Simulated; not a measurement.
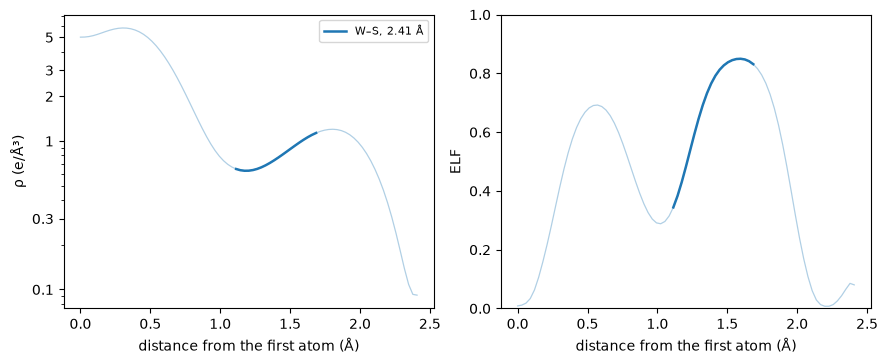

Figure 1: WS₂ (slab). Valence charge density (pseudo) and ELF along straight lines between neighbouring atoms. Thin, pale parts lie inside the atomic spheres.

A point of a scan over the structure, not its minimum; PAW files of the earlier set (soft_1).

Method: DFT PBE+D3(BJ), scalar-relativistic, plane waves, PAW.

In a PAW calculation such maps are meaningful between the atoms, not at the nuclei.

Input

```
crystal:
  lattice:
    - [3.1595457183, 0.0, 0.0]
    - [-1.5797728592, 2.7362468565, 0.0]
    - [0.0, 0.0, 23.8042573426]
  atoms:
    - { symbol: S, position: [0.3333333333, 0.6666666667, 0.1890418145] }
    - { symbol: W, position: [0.6666666667, 0.3333333333, 0.2552469704] }
    - { symbol: S, position: [0.3333333333, 0.6666666667, 0.3213444703] }
    - { symbol: S, position: [0.8333333333, 1.0, 0.4563744059] }
    - { symbol: W, position: [0.5, 1.3333333333, 0.5224729028] }
    - { symbol: S, position: [0.8333333333, 1.0, 0.5886771055] }
basis:
  ecutwfc: 420
kpoints:
  mp_grid: { grid: [9, 9, 1] }
hamiltonian:
  xc: pbe
  pseudopotentials: { kind: paw, paw: { folder: soft_1 } }
  dispersion: d3bj
scf:
  occupations: { method: gaussian, width: 0.05 }
output:
  forces: true
  eigenvalues: true
  write_density: true
  write_potential: true
  elf: true
  volumetric_format: npy
relax:
  adjacent_minimum: "off"
  f_tol: 0.003
  max_steps: 20
  constraints: [{ site: 0 }, { sites: [1, 2, 3, 4, 5], fix: xy }]
efield:
  axis: 3
  dipole_correction: true
  ramp_width: 0.04
```

Launched as:

```sh
dft run input.yaml --threads 1 --pin off --max-ram 3072MiB --backend cpu --events-out ev --progress --plain --runs-dir out
```

The fields are those of the run's last geometry, not of the input's.

> What can be read from the curves?

W–S (2.41 Å): ρ at the midpoint is about 0.63 e/Å³; the ELF peaks at about 0.85 in the valence shell of S, 0.8 Å from its nucleus, and is about 0.50 at the midpoint.

Time and hardware: a run of the PBE+D3(BJ) relaxation behind this (6 atoms in its input) took 5.6 min of wall time on one thread of Arm Neoverse N1, with a peak memory of 0.51 GiB. The host was shared with other jobs. The program was a development build.
